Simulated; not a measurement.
# AgI: electron bands

AgI, cubic, space group F4̄3m (No. 216); a = 6.343 Å. These bands were taken from an LDA calculation by the program (a plane-wave cutoff of 1170 eV and 8 × 8 × 8 k-points). Dots are the computed points. Zero is the top of the valence band.

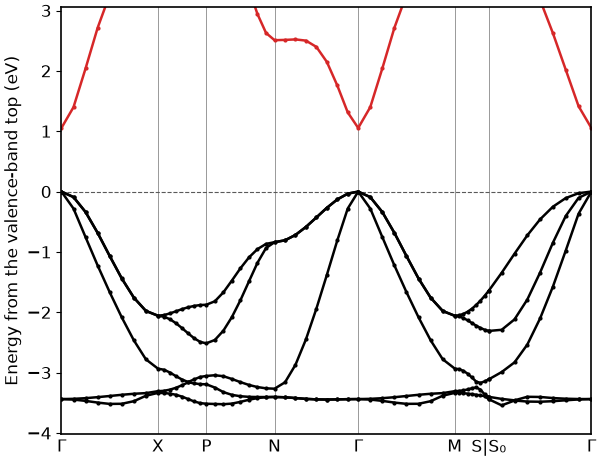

**Where on the path does the valence band peak?** At Γ.

**Where is the bottom of the conduction band?** At Γ.

**Is the gap on this path direct, and how large is it?** Direct, 1.05 eV.

LDA as a rule gives too small a gap, so the measured one is probably larger. No spin–orbit coupling is included, which for I changes the bands noticeably. The run says nothing on whether this crystal structure is the stable one.

Run time: 2.2 min on 4 threads of Intel Xeon at 2.50GHz (Skylake/Cascade Lake), shared host (SCF, dense-mesh levels and bands, from a saved state, LDA, AgI, 2 atoms, k-mesh 8×8×8, cutoff 1170.1 eV, dense mesh 16×16×16). The earlier runs whose files it reads are not counted.
